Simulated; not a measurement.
# Charge state +2 of Cu_i (void) in ZnS (F-43m), part 2 of 2

Aim: the structure, spin and electronic states of Cu_i (void) in ZnS (F-43m) with charge +2. The model is a cell of 54 host atoms with 1 Cu put in.

Plane-wave PAW DFT, r2SCAN; relaxation and single points of a defect supercell at fixed charge in a uniform background.

So far: The structure; Relaxation, r2SCAN.

### 2. Relaxation, r2SCAN (continued)

Level of this step: plane-wave PAW DFT, r2SCAN; relaxation of all atoms of a defect supercell at fixed charge in a uniform background; PAW set soft_1.

The steps of the relaxation:

```
step  energy less that of the first step (eV)  largest force component (eV/Å)
   1                                   0.0000                          1.6144
   2                                  -0.8007                          0.9383
   3                                  -1.1590                          0.0787
   4                                  -1.1648                          0.0403
   5                                  -1.1677                          0.0260
   6                                  -1.1691                          0.0169
   7                                  -1.1695                          0.0188
```

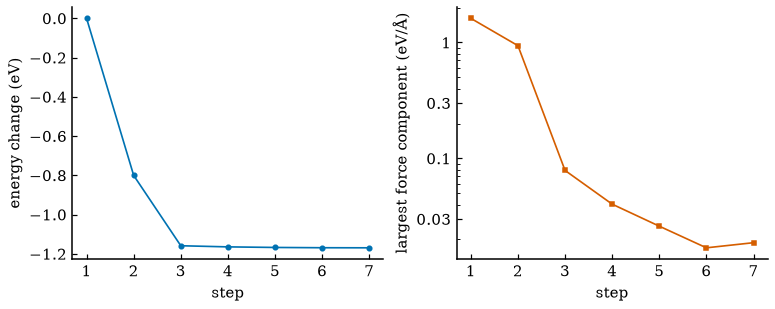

Energy and largest force along the relaxation.

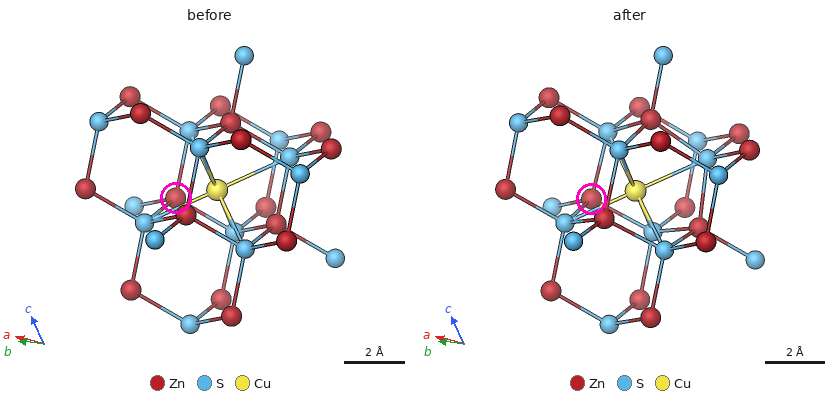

Before and after: the atoms that start within 5 Å of the centre. Zn35, which moves most, is ringed if it is among them.

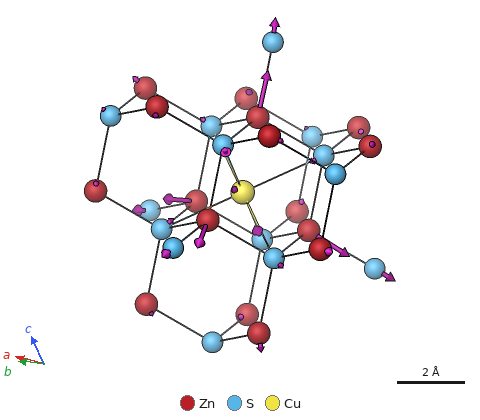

Displacements in the relaxation from the typed sites near the centre, exaggerated, the mean shift taken out; the longest in the cell stands for 0.19 Å.

The atoms that moved most (Å, from the sites as typed, ahead of the random displacement, the mean shift of all atoms taken out):

```
atom      dx      dy      dz  length
Zn35  -0.086   0.131   0.103   0.187
Zn17  -0.072  -0.127  -0.094   0.174
Zn13   0.071   0.116  -0.102   0.170
 Zn5   0.063  -0.136   0.077   0.169
 S28  -0.043   0.057   0.048   0.086
 S10   0.073   0.005   0.005   0.073
 S44   0.036   0.051  -0.036   0.072
 S46  -0.040  -0.043  -0.040   0.071
```

The largest force component ends at 0.0188 eV/Å, within the tolerance of 0.02 eV/Å. The energy fell by 1.17 eV, counted from the randomly displaced start.

Neighbours of Cu55 at the end:

```
atom  distance (Å)
Zn35         2.487
Zn13         2.502
 Zn5         2.508
Zn17         2.521
 S10         2.611
 S54         2.640
 S16         2.646
 S48         2.677
 S12         2.692
```

### 3. Single point

Defect states can disperse in a cell of this size, so the energy is taken again at a 2×2×2 shifted mesh, on the relaxed structure. This run also reports how far each state near the gap is spread, and the spin density at the nuclei.

The sampling is now a 2×2×2 shifted mesh.

Input file qp2_M1.point/input.yaml:

```yaml
crystal:
  checkpoint: "../qp2_M1.relax.run"
  host: checkpoint
total_charge: 2
basis:
  ecutwfc: 500
  xc_grid: 2
hamiltonian:
  xc: r2scan
  pseudopotentials: { kind: paw, paw: { folder: soft_1 } }
kpoints:
  mp_grid: { grid: [2, 2, 2], shift: [0.5, 0.5, 0.5] }
magnetization:
  spin_polarized: true
  initial_magnetization: 1
  spin_locking: { lock_magnetization: hard }
scf:
  occupations: { method: fermi_dirac, width: 0.01 }
  max_iter: 60
output:
  forces: true
  eigenvalues: true
  charged_corrections:
    epsilon: 6.09
    static_epsilon: 9.21
    defect_position: [0.083333, 0.75, 0.75]
  eigenstates: { localisation: true }
  populations: true
  efg: {}
checkpoint:
  read: "../qp2_M1.relax.run"
  write: "../qp2_M1.point.run"
  compress: false
  write_wavefunctions: false
  write_every: 100000
```

Run with:

```bash
dft run input.yaml --threads 4 --pin off --max-ram 15073MiB --backend cpu --events-out ev --progress --plain --runs-dir out
```

Numbers of over 12 decimals in the logs are rounded to 6 here.

Output:

```text
[...]
crystal.checkpoint: the structure is that of <dir>, a `relax` run, at its step 7: its result, under r2scan at a charge of 2 e; 55 atoms read, 0 with a starting moment; crystal.structure_sha256 for this input is
[...]
Crystal: 55 atoms, lattice volume = 1057.178 Å³
Basis set: ecut = 500 eV, 26813 PW (Γ), exchange–correlation on 180×180×180 points (8 copies of the dense FFT grid, shifted against one another)
Bands: 307, of which v1, the nominal top of the filled ones, is band 252 counted from 1 (251 counted from 0)
Symmetry: 1 space group operations
[...]
k-points: 4 of 8 (time reversal used)
[...]
Stability of the state it starts from, as read at its close in the collinear treatment: not read, because the mixer in use, unlike msr1, does not test its closes by its own steps (another_mixer); its run was given moments
Starting moments: Σ|m| = 1 μB on 55 of 55 sites; this step starts from the density that it was given
[...]
SCF iter  14: F=-120945.440380 eV  HF=-120945.440380 eV  |F-HF|=6.11e-10  |Δ(HF+E_count)|=   1.00e-8  Δρ=4.05e-7 (↑3.35e-7 ↓4.05e-7)  dr2=4.78e-9  dr2_τ=2.08e-11  dr2_m=7.24e-11  M=1.000 μB ∫|m|=1.130 μB  ethr=6.40e-12  ⟨swp⟩=3.0  Hψ=6457  notcnv=0
SCF 1 converged in 14 iterations: F = -120945.440380 eV  dr2 = 4.78e-9
[...]
this state was not tested for a lower state beside it, because the mixer in use, unlike msr1, does not test its closes by its own steps (another_mixer; see scf.mixing.algorithm and scf.lower_state_search)
SCF converged after 14 iterations
Magnetization: 1.0000 μB (252.0000 up, 251.0000 down)
Absolute magnetization: 1.1345 μB (∫|ρ↑−ρ↓|, with the PAW one-centre terms)
[...]
Per-site moments (μB) at R_I (Å): [(0.00498907, 0.960179), (0.019600, 0.957340), (0.00341867, 0.958568), [... 52 left out ...]
Free energy (F): -120945.440380 eV
[...]
Internal energy: -120945.437512 eV  (E = F + TS)
E sigma→0 (E₀):  -120945.438946 eV
Entropy (-TS):   -0.002868 eV (-0.052 meV/atom)
Fermi energy:    5.704903 (↑ 7.183779, ↓ 5.699702) eV
[...]
--- Forces (eV/Å), atoms counted from 1 ---
  atom   1  Zn     0.01652056     0.07080486     0.03482333
  atom   2  S     -0.01376558    -0.05357432    -0.01369482
  [... 2 atoms left out ...]
  atom   5  Zn     0.02429068     0.00809607     0.03943025
  [... 4 atoms left out ...]
  atom  10  S     -0.02790194    -0.01286444    -0.00551372
  [... 1 atom left out ...]
  atom  12  S     -0.04597565    -0.08682322    -0.06759456
  atom  13  Zn     0.03567068     0.05591544    -0.01390979
  [... 2 atoms left out ...]
  atom  16  S     -0.03318121    -0.08839409    -0.02443359
  atom  17  Zn    -0.01468270    -0.01379274    -0.01954630
  [... 17 atoms left out ...]
  atom  35  Zn    -0.02450157     0.06390328     0.05202047
  [... 12 atoms left out ...]
  atom  48  S     -0.00394535     0.01631670    -0.02487910
  [... 5 atoms left out ...]
  atom  54  S      0.00283703    -0.06907916    -0.03902810
  atom  55  Cu     0.00534742    -0.00743350    -0.00401109
  max |Σ_I F_I| component: 4.85e-4 eV/Å
--- PAW observables at the nuclei: V_zz in 10²¹ V/m², potentials from the cell's mean, atoms counted from 1 ---
  [... 8 lines on atoms farther from the defect left out ...]
  atom   5  Zn V_zz =    -4.854854   η = 0.3325   by run symmetry: allowed
            electrostatic potential = -3942.268280 V   contact ρ = 169879.447872 e/Å³   contact ρ_s (e/Å³): all electrons -0.101470, valence -0.098975
  [... 8 lines on atoms farther from the defect left out ...]
  atom  10  S  V_zz =    +4.539356   η = 0.3539   by run symmetry: allowed
[...]
atom  12  S  V_zz =    +3.161069   η = 0.5645   by run symmetry: allowed
[...]
atom  13  Zn V_zz =    -4.848214   η = 0.1692   by run symmetry: allowed
[...]
atom  16  S  V_zz =    +3.879693   η = 0.4909   by run symmetry: allowed
[...]
atom  17  Zn V_zz =    -4.945893   η = 0.2555   by run symmetry: allowed
[...]
atom  35  Zn V_zz =    -5.034908   η = 0.1036   by run symmetry: allowed
[...]
atom  48  S  V_zz =    +3.628361   η = 0.4437   by run symmetry: allowed
[...]
atom  54  S  V_zz =    +4.536950   η = 0.4097   by run symmetry: allowed
[...]
atom  55  Cu V_zz =    +2.247363   η = 0.6823   by run symmetry: allowed
[...]
--- Charged-cell corrections in eV (Makov–Payne, q = +2.000 e, ε = 6.090 of the electrons, 9.210 with the ions) ---
[...]
E_corr1          = +1.340772  (monopole, q²α_M/2εL)
  F Makov-Payne    = n/a  (the rows are of the electrons' constant alone; dft place-levels tells what screens the charge)
[...]
--- Band table (eV; the first three rows and the last of 8) ---
[...]
[... further k-points left out ...]
--- Löwdin populations: 55 sites ---
  site symbol       q [e]    m [muB]
     0     Zn     10.6686     0.0009
     1      S      7.0972     0.0301
  [... 2 atoms left out ...]
     4     Zn     10.6753     0.0002
  [... 4 atoms left out ...]
     9      S      7.0567     0.0605
  [... 1 atom left out ...]
    11      S      7.0766     0.0318
    12     Zn     10.6746     0.0001
  [... 2 atoms left out ...]
    15      S      7.0672     0.0452
    16     Zn     10.6742     0.0003
  [... 17 atoms left out ...]
    34     Zn     10.6744     0.0001
  [... 12 atoms left out ...]
    47      S      7.0682     0.0447
  [... 5 atoms left out ...]
    53      S      7.0585     0.0600
    54     Cu     18.4021     0.1216
  spilling = 0.010210 (of n_electrons = 503.000000)
```

It took 8.5 min on 4 threads of Arm Neoverse V1, shared host; peak memory 8.4 GiB; 33 min of CPU time.

Reading the cycles: dr2 is the Hartree energy of the density residual (eV), the measure of convergence; HF is the Harris–Foulkes estimate of the energy, which meets the free energy F at convergence.

Under r2SCAN at a 2×2×2 shifted mesh the largest force component on this structure is 0.09 eV/Å.

From eigenstates.tsv, first k-point; energies on the run's zero. The participation number counts the atoms that a state is spread over, of 55; bands count from 0.

```
spin  band  energy (eV)  occupation  participation  largest share on  share
down   244        5.138        1.00           35.0               S42   0.04
down   245        5.241        1.00           40.0               S20   0.06
down   246        5.290        1.00           39.8              Cu55   0.05
down   247        5.304        1.00           41.0               S36   0.05
down   248        5.534        1.00            8.6              Cu55   0.30
down   249        5.623        1.00            9.1              Cu55   0.30
down   250        5.751        0.01           40.7               S20   0.04
down   251        5.773        0.00           35.7              Cu55   0.08
down   252        8.668        0.00           25.3              Cu55   0.15
down   253        9.334        0.00           26.4              Cu55   0.14
down   254        9.555        0.00           41.3              Zn25   0.04
  up   246        5.241        1.00           36.5              Cu55   0.07
  up   247        5.246        1.00           36.7              Cu55   0.07
  up   248        5.416        1.00           13.2              Cu55   0.22
  up   249        5.433        1.00           11.9              Cu55   0.24
  up   250        5.705        1.00           40.3               S20   0.04
  up   251        5.710        1.00           40.0               S20   0.04
  up   252        8.653        0.00           24.7              Cu55   0.15
  up   253        9.323        0.00           26.3              Cu55   0.14
  up   254        9.553        0.00           41.3              Zn25   0.04
  up   255        9.811        0.00           40.7              Zn17   0.05
  up   256        9.901        0.00           32.2               Zn5   0.07
```

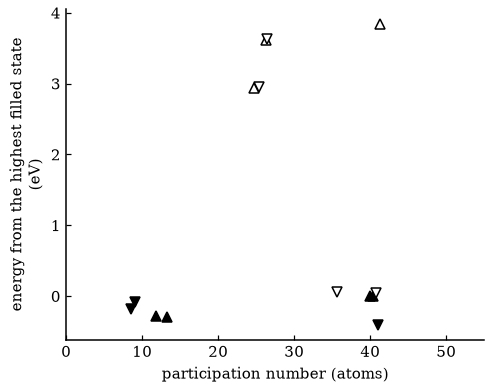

States next to the filling edge at the first k-point: energy against spread. Filled marks are occupied, open marks empty; triangles up and down are the spins.

Löwdin populations of the atoms near the centre, and their excess over far atoms of the same element, which can also hold differences between inequivalent host sites (the log counts sites from 0):

```
atom  distance from the centre (Å)  electrons  excess
Cu55                          0.04     18.402       -
Zn17                          2.50     10.674   0.009
 Zn5                          2.50     10.675   0.010
Zn13                          2.50     10.675   0.010
Zn35                          2.52     10.674   0.010
 S10                          2.62      7.057  -0.038
 S54                          2.63      7.059  -0.037
 S48                          2.66      7.068  -0.027
```

The largest moments in the atoms' spheres: Cu55 0.14, S10 0.04, S54 0.04, S48 0.03, S16 0.03, S34 0.02 μB.

Contact couplings A = (2/3) μ0 ge μB gN μN ρs / (2S h), for each element's most abundant magnetic isotope:

```
atom  isotope  distance from the centre (Å)  contact spin density (e/Å³)  A (MHz)
Cu55     63Cu                          0.04                       -0.328    -57.7
 S54      33S                          2.63                        0.139      7.1
 S10      33S                          2.62                        0.137      7.0
 Zn1     67Zn                          4.46                       -0.139     -5.8
Zn23     67Zn                          4.48                       -0.137     -5.7
Zn31     67Zn                          4.51                       -0.134     -5.6
Zn39     67Zn                          7.00                       -0.134     -5.6
Zn37     67Zn                          4.47                       -0.133     -5.5
Zn43     67Zn                          7.00                       -0.131     -5.5
Zn21     67Zn                          4.48                       -0.129     -5.4
```

From the caveats of place-levels on the r2SCAN run of this state at a 2×2×2 shifted mesh, each cut to its opening words:

- charge +2 (1 μB): it parts from the run at its places by a charge that spreads by about 2.5 Å along one vector (1.6 Å or more is wide), by its potential at epsilon 6.09, taken [...]
- charge +2 (1 μB): a band-filling correction moves a carrier to the host's band edge, which changes its energy by -0.541 eV
- charge +2 (1 μB): its moments are held at its close (magnetization.spin_locking), by a field of 0.005 eV a Bohr magneton, and its energy and levels are of the state that this [...]
- charge +2 (1 μB): flagged: stability check not made

### 4. Results

```yaml
charge: +2
total_moment: 1.00 μB, locked in the input
energy_gained_in_the_first_finished_relaxation_of_this_state_as_set_up: 1.17 eV, from the start as set up
largest_displacement_from_the_places_given_at_the_start: 0.19 Å
neighbours_of_cu55: Zn 2.49, Zn 2.50, Zn 2.51, Zn 2.52, S 2.61, S 2.64, S 2.65, S 2.68, S 2.69 Å
states_at_the_filling_edge: filled in part
largest_moment_in_an_atom_s_sphere: 0.14 μB on Cu55
```

What this shows: At charge +2 the cell relaxes by 1.17 eV from its start (a figure that depends in part on that start) in its first finished relaxation; after the last one (r2SCAN) atoms stand up to 0.19 Å from the places given at the start. place-levels (r2SCAN) holds charge +2 at 1 μB, and puts (+2/+1) at -0.46 eV (with band filling) above the valence top, with a gap of 2.70 eV. The energy fell by 1.170 eV from the randomly displaced start; against the sites as typed, Zn35 ends farthest off, by 0.19 Å, once the mean shift is taken out. Against a neutral run at the same places, place-levels reads the difference in charge as wide (2.47 Å where it is widest against the cell, wide from 1.62 Å); the carrier so read can be that of either run. Under r2SCAN at a 2×2×2 shifted mesh, some levels at the filling edge are filled in part, under a smearing of 0.01 eV. Under r2SCAN at a 2×2×2 shifted mesh, the place-levels run that reads this state adds a band-filling term of -0.54 eV, which it does where it finds carriers beyond a band edge of the host. Under r2SCAN the spin or a carrier reads as spread out; as far as it is, those hyperfine couplings shrink as the cell grows and aren't those of a centre alone. Keep in mind: r2SCAN makes the gap too small and tends to spread out bound carriers.

[Logs are printed without paths, hosts, clocks, repeated set-up lines and the standing remarks that a program may print on its own settings, such as how far it seeks lower states.]

[Hosts, paths, dates, database ids (printed as entryN), source tags and the programs' standing remarks are cut or masked in the printed files.]

[A defect's name tells the site on which it was built; relaxed atoms can leave that site.]

[For some hosts the program warned that the k-mesh of the response run may be too coarse for force constants and the static dielectric constant; such warnings are not shown here.]
